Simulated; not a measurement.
**Phonon calculation, with input and output: SiC**

- system: SiC (4 atoms in the cell)
- method: DFT, PBEsol, plane waves, PAW, no spin polarisation

The structure derives from an entry of the Crystallography Open Database. Figures and captions count atoms from 1; the log counts them from 0 in places.

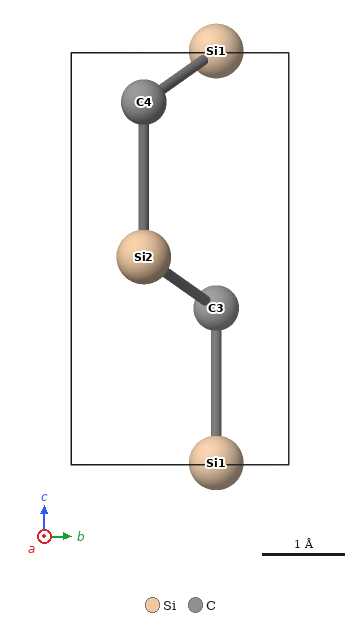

*The input geometry (ball-and-stick view of the cell of the calculation, along the a axis; atoms are numbered from 1 in the order of the input).*

Near neighbours in the crystal (not all of them lie inside the picture): Si has 4 C at 1.90 to 1.91 Å; C has 4 Si at 1.90 to 1.91 Å.

**Input**
```yaml
crystal:
  lattice:
    - [3.09614138996, 0.0, 0.0]
    - [-1.54807069498, 2.68133709742, 0.0]
    - [0.0, 0.0, 5.08095933778]
  atoms:
    - { symbol: Si, position: [0.333333333333, 0.666666666667, 0.004559167847] }
    - { symbol: Si, position: [0.666666666667, 0.333333333333, 0.504559167847] }
    - { symbol: C, position: [0.333333333333, 0.666666666667, 0.380440832153] }
    - { symbol: C, position: [0.666666666667, 0.333333333333, 0.880440832153] }
kpoints:
  mp_grid: { grid: [8, 8, 4] }
scf:
  occupations: { method: fixed }
  lower_state_search: light
hamiltonian:
  xc: pbesol
  pseudopotentials: { kind: paw }
phonons:
  supercell: [1, 1, 1]
basis:
  ecutrho_ratio: 9
```

Hardware: 1 thread of AMD EPYC (Zen 3), 32 GiB of memory available, shared host.

Launched with:
```bash
dft run input.yaml --threads 1 --pin off --max-ram 3072MiB --backend cpu --events-out ev --progress --plain --runs-dir out
```

**What the program printed**
```
Engine: dft, x86_64-unknown-linux-gnu
Pseudopotentials: kind: paw
Pseudopotential: Si, paw, valence charge 4, recommended cutoff 420 eV (normal), Si.paw
Pseudopotential: C, paw, valence charge 4, recommended cutoff 420 eV (normal), C.paw
Functional definition: PBEsol
  exchange = pbesol_x
  correlation = pbesol_c
Crystal: 4 atoms, lattice volume = 42.181 Å³
Basis set: ecut = 420 eV, 809 PW (Γ), exchange–correlation on 64×64×108 points (8 copies of the dense FFT grid, shifted against one another)
Bands: 12, of which v1, the nominal top of the filled ones, is band 8 counted from 1 (7 counted from 0)
Symmetry: 12 space group operations
k-points: 30 of 256 (time reversal used)
Non-local potential: Si, projectors of the file, l = 0: 2, l = 1: 2, l = 2: 2
Non-local potential: C, projectors of the file, l = 0: 2, l = 1: 2, l = 2: 1
PAW form: soft (Blöchl's): semilocal exchange-correlation on the pseudo side does not see the compensation charge
PAW frozen core: Si, regenerated for the run's functional, and the local potential with it (the file was generated under x = pbe(κ = 0.804, μ = 0.2195149727645171), c = pbe(β = 0.06672455060314922))
PAW frozen core: C, regenerated for the run's functional, and the local potential with it (the file was generated under x = pbe(κ = 0.804, μ = 0.2195149727645171), c = pbe(β = 0.06672455060314922))
PAW one-centre angular grid: Si, 110 points (default); XC on 64 Gauss nodes
PAW one-centre angular grid: C, 110 points (default); XC on 64 Gauss nodes
Initial density: superposition of atomic densities (neutral atoms: chi_scale 0, normalization atom), corrected by the library's trained network
Initial wavefunctions: pseudopotential atomic-orbital guess
Functional: x = pbesol(κ = 0.804, μ = 0.12345679012345678), c = pbesol(β = 0.046)
SCF iter   1: F=—  HF=-1737.404011 eV  |F-HF|=—  |Δ(HF+E_count)|=         —  Δρ=8.59e-3  dr2=3.82e-2  ethr=1.77e-3  ⟨swp⟩=4.3  Hψ=2075  notcnv=0  defer=60
preconditioner: auto → none  [insulator: Δε(μ)=2.296 eV  Ē_g=11.667 eV  n_scr=2 (ndim 8)  ℏωp=22.9 eV  f_vac=0.000  ε∞_Penn≈4.8]
SCF iter   2: F=—  HF=-1737.393551 eV  |F-HF|=—  |Δ(HF+E_count)|=   1.05e-2  Δρ=2.51e-3  dr2=2.21e-3  ethr=2.39e-4  ⟨swp⟩=2.7  Hψ=859  notcnv=0  defer=59
SCF iter   3: F=—  HF=-1737.392939 eV  |F-HF|=—  |Δ(HF+E_count)|=   6.12e-4  Δρ=7.72e-4  dr2=1.84e-4  ethr=1.38e-5  ⟨swp⟩=2.0  Hψ=610  notcnv=0  defer=59
SCF iter   4: F=—  HF=-1737.392932 eV  |F-HF|=—  |Δ(HF+E_count)|=   6.49e-6  Δρ=1.12e-4  dr2=2.53e-6  ethr=1.15e-6  ⟨swp⟩=2.0  Hψ=598  notcnv=0  defer=8
SCF iter   5: F=—  HF=-1737.392932 eV  |F-HF|=—  |Δ(HF+E_count)|=   1.12e-7  Δρ=9.38e-6  dr2=3.46e-8  ethr=1.58e-8  ⟨swp⟩=2.0  Hψ=594  notcnv=0
SCF iter   6: F=—  HF=-1737.392928 eV  |F-HF|=—  |Δ(HF+E_count)|=   4.01e-6  Δρ=2.74e-6  dr2=2.05e-9  ethr=2.16e-10  ⟨swp⟩=2.8  Hψ=610  notcnv=0
SCF iter   7: F=-1737.392928 eV  HF=-1737.392928 eV  |F-HF|=1.82e-12  |Δ(HF+E_count)|=  1.10e-10  Δρ=3.88e-7  dr2=4.66e-11  ethr=1.00e-12  ⟨swp⟩=3.6  Hψ=1829  notcnv=0
SCF 1 converged in 7 iterations: F = -1737.392928 eV  dr2 = 4.66e-11
  greatest PAW one-centre occupation: 0.641 electrons in one spin orbital (limit 2), on the C atom at site 2 (counted from 0), in its partial waves of l = 0
Symmetry: 2 space group operations
k-points: 78 of 256 (time reversal used)
Initial density: handed on by an earlier stage of this run
Initial wavefunctions: those handed on with the density
iter 1 solved again at ethr=8.12e-8 eV; its pass at ethr=3.10e-3 eV (dr2=1.30e-5 eV) is discarded
SCF iter   1: F=—  HF=-1737.392864 eV  |F-HF|=—  |Δ(HF+E_count)|=         —  Δρ=2.17e-4  dr2=1.38e-5  ethr=8.12e-8  ⟨swp⟩=2.2  Hψ=5595  notcnv=0  defer=120
preconditioner: auto → none  [insulator: Δε(μ)=2.403 eV  Ē_g=11.712 eV  n_scr=2 (ndim 8)  ℏωp=22.9 eV  f_vac=0.000  ε∞_Penn≈4.8]
SCF iter   2: F=—  HF=-1737.392860 eV  |F-HF|=—  |Δ(HF+E_count)|=   4.02e-6  Δρ=8.57e-5  dr2=2.42e-6  ethr=8.12e-8  ⟨swp⟩=2.2  Hψ=1384  notcnv=0  defer=65
SCF iter   3: F=—  HF=-1737.392861 eV  |F-HF|=—  |Δ(HF+E_count)|=   8.71e-7  Δρ=4.48e-5  dr2=8.78e-7  ethr=1.51e-8  ⟨swp⟩=2.1  Hψ=1341  notcnv=0
SCF iter   4: F=—  HF=-1737.392862 eV  |F-HF|=—  |Δ(HF+E_count)|=   2.94e-7  Δρ=1.05e-5  dr2=2.24e-8  ethr=5.49e-9  ⟨swp⟩=2.2  Hψ=1317  notcnv=0
SCF iter   5: F=—  HF=-1737.392862 eV  |F-HF|=—  |Δ(HF+E_count)|=   3.16e-9  Δρ=2.03e-6  dr2=2.52e-9  ethr=1.40e-10  ⟨swp⟩=2.4  Hψ=1475  notcnv=0
SCF iter   6: F=—  HF=-1737.392862 eV  |F-HF|=—  |Δ(HF+E_count)|=  4.74e-10  Δρ=7.92e-7  dr2=1.50e-10  ethr=1.58e-11  ⟨swp⟩=2.2  Hψ=1379  notcnv=0
SCF iter   7: F=-1737.392862 eV  HF=-1737.392862 eV  |F-HF|=6.82e-13  |Δ(HF+E_count)|=  3.18e-12  Δρ=1.74e-7  dr2=6.00e-12  ethr=1.00e-12  ⟨swp⟩=4.1  Hψ=4451  notcnv=0
SCF 2 converged in 7 iterations: F = -1737.392862 eV  dr2 = 6.00e-12
iter 1 solved again at ethr=3.71e-12 eV; its pass at ethr=3.10e-3 eV (dr2=5.94e-10 eV) is discarded
SCF iter   1: F=—  HF=-1737.392862 eV  |F-HF|=—  |Δ(HF+E_count)|=         —  Δρ=1.44e-6  dr2=6.30e-10  ethr=3.71e-12  ⟨swp⟩=2.1  Hψ=5651  notcnv=0  defer=97
preconditioner: auto → none  [insulator: Δε(μ)=2.414 eV  Ē_g=11.712 eV  n_scr=2 (ndim 8)  ℏωp=22.9 eV  f_vac=0.000  ε∞_Penn≈4.8]
SCF iter   2: F=—  HF=-1737.392862 eV  |F-HF|=—  |Δ(HF+E_count)|=   8.11e-7  Δρ=5.84e-7  dr2=8.69e-11  ethr=3.71e-12  ⟨swp⟩=2.0  Hψ=1490  notcnv=0  defer=97
SCF iter   3: F=—  HF=-1737.392862 eV  |F-HF|=—  |Δ(HF+E_count)|=  1.64e-11  Δρ=2.78e-7  dr2=2.07e-11  ethr=1.00e-12  ⟨swp⟩=2.2  Hψ=1301  notcnv=0  defer=97
SCF iter   4: F=-1737.392862 eV  HF=-1737.392862 eV  |F-HF|=6.82e-13  |Δ(HF+E_count)|=  6.82e-12  Δρ=8.48e-8  dr2=2.50e-12  ethr=1.00e-12  ⟨swp⟩=5.5  Hψ=3843  notcnv=0
SCF 3 converged in 4 iterations: F = -1737.392862 eV  dr2 = 2.50e-12
  greatest PAW one-centre occupation: 0.641 electrons in one spin orbital (limit 2), on the C atom at site 3 (counted from 0), in its partial waves of l = 0
iter 1 solved again at ethr=2.89e-7 eV; its pass at ethr=3.10e-3 eV (dr2=4.62e-5 eV) is discarded
SCF iter   1: F=—  HF=-1737.392887 eV  |F-HF|=—  |Δ(HF+E_count)|=         —  Δρ=3.36e-4  dr2=5.49e-5  ethr=2.89e-7  ⟨swp⟩=2.2  Hψ=5362  notcnv=0  defer=110
preconditioner: auto → none  [insulator: Δε(μ)=2.415 eV  Ē_g=11.712 eV  n_scr=2 (ndim 8)  ℏωp=22.9 eV  f_vac=0.000  ε∞_Penn≈4.8]
SCF iter   2: F=—  HF=-1737.392867 eV  |F-HF|=—  |Δ(HF+E_count)|=   1.93e-5  Δρ=1.11e-4  dr2=7.46e-6  ethr=2.89e-7  ⟨swp⟩=2.1  Hψ=1381  notcnv=0  defer=67
SCF iter   3: F=—  HF=-1737.392866 eV  |F-HF|=—  |Δ(HF+E_count)|=   1.52e-6  Δρ=5.60e-5  dr2=2.07e-6  ethr=4.66e-8  ⟨swp⟩=2.1  Hψ=1347  notcnv=0  defer=2
SCF iter   4: F=—  HF=-1737.392866 eV  |F-HF|=—  |Δ(HF+E_count)|=   1.12e-7  Δρ=2.01e-5  dr2=6.73e-8  ethr=1.30e-8  ⟨swp⟩=2.1  Hψ=1314  notcnv=0
SCF iter   5: F=—  HF=-1737.392866 eV  |F-HF|=—  |Δ(HF+E_count)|=   5.91e-9  Δρ=6.89e-6  dr2=2.53e-8  ethr=4.21e-10  ⟨swp⟩=2.3  Hψ=1476  notcnv=0
SCF iter   6: F=—  HF=-1737.392866 eV  |F-HF|=—  |Δ(HF+E_count)|=   6.54e-9  Δρ=9.30e-7  dr2=1.29e-10  ethr=1.58e-10  ⟨swp⟩=2.1  Hψ=1313  notcnv=0
SCF iter   7: F=-1737.392866 eV  HF=-1737.392866 eV  |F-HF|=2.05e-12  |Δ(HF+E_count)|=  1.77e-11  Δρ=1.54e-7  dr2=5.60e-12  ethr=1.00e-12  ⟨swp⟩=4.2  Hψ=4587  notcnv=0
SCF 4 converged in 7 iterations: F = -1737.392866 eV  dr2 = 5.60e-12
iter 1 solved again at ethr=1.13e-11 eV; its pass at ethr=3.10e-3 eV (dr2=1.82e-9 eV) is discarded
SCF iter   1: F=—  HF=-1737.392867 eV  |F-HF|=—  |Δ(HF+E_count)|=         —  Δρ=2.97e-6  dr2=2.14e-9  ethr=1.13e-11  ⟨swp⟩=2.8  Hψ=5722  notcnv=0  defer=98
preconditioner: auto → none  [insulator: Δε(μ)=2.404 eV  Ē_g=11.712 eV  n_scr=2 (ndim 8)  ℏωp=22.9 eV  f_vac=0.000  ε∞_Penn≈4.8]
SCF iter   2: F=—  HF=-1737.392866 eV  |F-HF|=—  |Δ(HF+E_count)|=   7.78e-7  Δρ=1.23e-6  dr2=3.51e-10  ethr=1.13e-11  ⟨swp⟩=2.0  Hψ=1481  notcnv=0  defer=98
SCF iter   3: F=—  HF=-1737.392866 eV  |F-HF|=—  |Δ(HF+E_count)|=  3.46e-11  Δρ=6.08e-7  dr2=6.75e-11  ethr=2.20e-12  ⟨swp⟩=2.5  Hψ=1478  notcnv=0  defer=98
SCF iter   4: F=—  HF=-1737.392866 eV  |F-HF|=—  |Δ(HF+E_count)|=  9.09e-13  Δρ=1.64e-7  dr2=7.26e-12  ethr=1.00e-12  ⟨swp⟩=2.6  Hψ=1320  notcnv=0  defer=98
SCF iter   5: F=-1737.392866 eV  HF=-1737.392866 eV  |F-HF|=1.14e-12  |Δ(HF+E_count)|=    0.00e0  Δρ=5.87e-8  dr2=4.91e-13  ethr=1.00e-12  ⟨swp⟩=5.2  Hψ=3610  notcnv=0
SCF 5 converged in 5 iterations: F = -1737.392866 eV  dr2 = 4.91e-13
SCF converged after 7 iterations
Free energy (F): -1737.392928 eV
Harris-Foulkes:  -1737.392928 eV  (|F-HF|=1.82e-12)
Internal energy: -1737.392928 eV  (E = F + TS)
E sigma→0 (E₀):  -1737.392928 eV
Fermi energy:    9.322769 eV
--- Per-component energies (eV) ---
  E_band       = 53.188779
  E_kinetic    = 268.583178
  E_local      = -211.642980  (includes V_loc(G=0)·N_el)
  E_nonlocal   = 103.426894
  E_hartree    = 64.350196
  E_xc         = -208.598277
  E_vxc        = -217.476733  (∫ρ·V_xc dr)
  E_paw        = -1188.481235  (= ΣΔE_a)
  E_vpaw       = -18.401971  (= ΣTr[D̂ρ^β])
  E_aug_tail   = 0.000001  (compensation charges beyond the density's cutoff)
  E_ewald      = -565.136028
  E_core_change = 0.105322  (= ΣΔE_core)
  E_smearing   = -0.000000  (= −TS)
  E_closure    = 0.000000  (closes the sum)
  Σ components = -1737.392928   (vs F -1737.392928, Δ=0.00e0)
--- Forces (eV/Å), atoms counted from 1 ---
  atom   1  Si    -0.00000000    -0.00000000    -0.00000046
  atom   2  Si     0.00000000     0.00000000    -0.00000046
  atom   3  C      0.00000000    -0.00000000     0.00000745
  atom   4  C     -0.00000000     0.00000000     0.00000745
  max |Σ_I F_I| component: 1.40e-5 eV/Å
--- Band table (eV; the first three rows and the last of 30) ---
  k-point 0: bands = ["-6.1068", "-2.5773", "0.6782", "8.0106", "8.0106", "9.2144", "9.3228", "9.3228", "13.8943", "15.2543", "15.8056", "15.8056"]
  k-point 1: bands = ["-5.8058", "-3.5855", "2.1747", "7.7096", "8.1771", "8.1771", "9.1014", "9.1014", "14.1738", "15.9315", "15.9315", "16.0789"]
  k-point 2: bands = ["-4.9254", "-4.9254", "4.8995", "4.8995", "8.6123", "8.6123", "8.6123", "8.6123", "14.9780", "14.9780", "16.4948", "16.4948"]
  k-point 29: bands = ["-1.4917", "-1.4917", "1.5391", "1.5391", "4.1133", "4.1133", "7.5356", "7.5356", "13.9502", "13.9502", "15.5301", "15.5301"]
--- Phonons: 4 displaced members + reference (amplitude 0.0025 Å, Σ member SCF iterations 23) ---
  symmetry images taken by strict's conditions (phonons.symmetry_images: auto; settled by no image being taken that strict refuses)
  ASR residual: 3.764e-4 → 0.000e0 eV/Å²; symmetrization residual: 1.555e-4 eV/Å²
  largest component of a force at the reference: 7.4e-6 eV/Å
  ASR residual per site (eV/Å²): 2.38e-4 2.38e-4 3.76e-4 3.76e-4
  Γ frequencies (cm⁻¹): 0.00 0.00 0.00 253.78 253.78 579.60 737.21 737.21 743.51 772.52 772.52 806.84
  density of states and harmonic sums: on the 23×23×12 q-mesh, interpolated from the force constants of a 1×1×1 supercell (no non-analytic term)
  largest difference from the sums on the solved wave vectors: F 1.89e-1 eV, S 4.48e-4 and C_V 2.58e-4 eV/K
  zero-point energy: 0.403591 eV/cell   skipped modes (ω ≤ 0): 3   left out of the sums: 3.94e-5 of the cell's modes: C_V's classical limit lies that fraction below 3 k_B per atom; for a crystal, a wire or a layer, F and S can be off by more, and a phonons.interpolated_qmesh denser along its periods is the remedy for the sampling
```

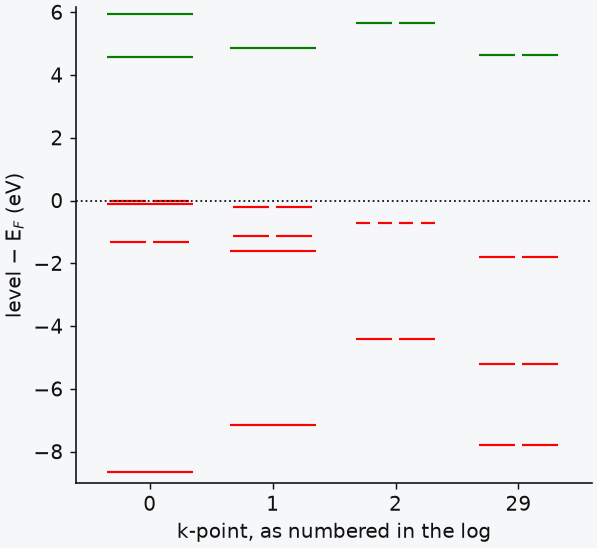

*Kohn–Sham levels near the Fermi level (dotted) at the few k-points that the log prints; levels within 0.02 eV of each other stand side by side.*

Among these points the highest filled and lowest empty levels are 4.57 eV apart; the gap on the full mesh, 2.41 eV, has an edge at a point that isn't printed.

**Results in brief**

```json
{"quantity": "outcome", "value": "converged"}
{"quantity": "space group (tolerance 0.01 Å)", "value": "P6₃mc (186)"}
{"quantity": "electrons treated", "value": "16"}
{"quantity": "free energy", "value": "−1737.3929 eV"}
{"quantity": "Fermi energy", "value": "9.323 eV"}
{"quantity": "gap on the k-point mesh", "value": "2.41 eV"}
{"quantity": "largest force (length of the vector)", "value": "under 0.001 eV/Å"}
{"quantity": "wall time", "value": "16 s"}
{"quantity": "peak memory", "value": "0.44 GiB"}
```

**Notes**

Settings chosen away from the usual ones: scf.lower_state_search = "light", basis.ecutrho_ratio = 9.
